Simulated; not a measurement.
C$_{2}$H$_{3}$NSi: single-point calculation

The run: single-point calculation of C$_{2}$H$_{3}$NSi. Method and program: RKS B3LYP-D4/def2-TZVPP.

The geometry comes from this level: PBE0-D4/def2-TZVP.

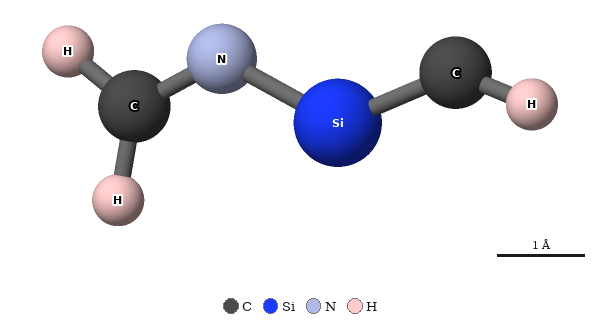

*The input geometry (ball-and-stick view, seen at a tilt).*

Bond lengths as drawn: C–H 1.08 to 1.10 Å, C–N 1.26 Å, C–Si 1.64 Å and N–Si 1.72 Å.

Input
```yaml
crystal:
  periodic: [false, false, false]
  atoms:
    - {symbol: C, position_ang: [-2.106943, -0.413101, -1.288167]}
    - {symbol: Si, position_ang: [-0.896754, 0.160198, -0.334340]}
    - {symbol: N, position_ang: [0.676026, -0.403853, 0.063522]}
    - {symbol: C, position_ang: [1.534967, 0.121814, 0.823882]}
    - {symbol: H, position_ang: [-3.106128, -0.144736, -1.600094]}
    - {symbol: H, position_ang: [2.496187, -0.382652, 0.962801]}
    - {symbol: H, position_ang: [1.402643, 1.062330, 1.372396]}
basis:
  gaussian: {orbitals: def2-TZVPP}
hamiltonian: {xc: {name: B3LYP}, dispersion: d4}
```

Hardware: 2 threads of Intel Xeon @ 2.50GHz, 11 GiB of memory available, shared host.

Run as:
```bash
dft run in.yaml --threads 2 --pin off --events-out ev --progress --plain --max-ram 4352MiB
```

What the program printed
```
Functional definition: B3LYP
  name "B3LYP"
  cite "Stephens, Devlin, Chabalowski & Frisch, J. Phys. Chem. 98, 11623 (1994) doi:10.1021/j100096a001"
  cite "Becke, Phys. Rev. A 38, 3098 (1988) doi:10.1103/PhysRevA.38.3098"
  cite "Lee, Yang & Parr, Phys. Rev. B 37, 785 (1988) doi:10.1103/PhysRevB.37.785"
  cite "Vosko, Wilk & Nusair, Can. J. Phys. 58, 1200 (1980) doi:10.1139/p80-159"
  parameter a0 = 0.2
  parameter ax = 0.72
  parameter ac = 0.81
  exchange = (1 - a0 - ax)*slater_x + ax*b88_x + a0*exact_x
  correlation = (1 - ac)*vwn_rpa_c + ac*lyp_c
983 factors; their error is unknown
mean field evaluation 1: about -11469.1099 eV, gradient 8.7e1 eV
mean field evaluation 2: about -11415.2779 eV, gradient 1.4e2 eV
mean field evaluation 4: about -11481.9905 eV, gradient 4.5e1 eV
mean field evaluation 8: about -11488.1650 eV, gradient 8.1e-1 eV
mean field evaluation 16: about -11488.1765 eV, gradient 4.0e-4 eV
mean field -11488.17649845 eV, -422.1826993522 hartree, gradient 3.0e-5 eV, S^2 0.000000; 0 other end points of the search recorded, 0 dependent functions left out
reference -11488.17675031 eV, -422.1827086080 hartree; 18, 18 occupied and 159, 159 virtual orbitals, 983 factors
Total energy: -11488.40488329 eV, -422.1910923402 hartree
```

Results in brief

- outcome: converged
- total energy: −11488.4049 eV
- mean-field energy: −11488.1768 eV
- dispersion energy: −0.2281 eV
- SCF solution under orbital rotations: stable
- wall time: 4 s (CPU time 7.5 s)
- peak memory: 0.35 GiB
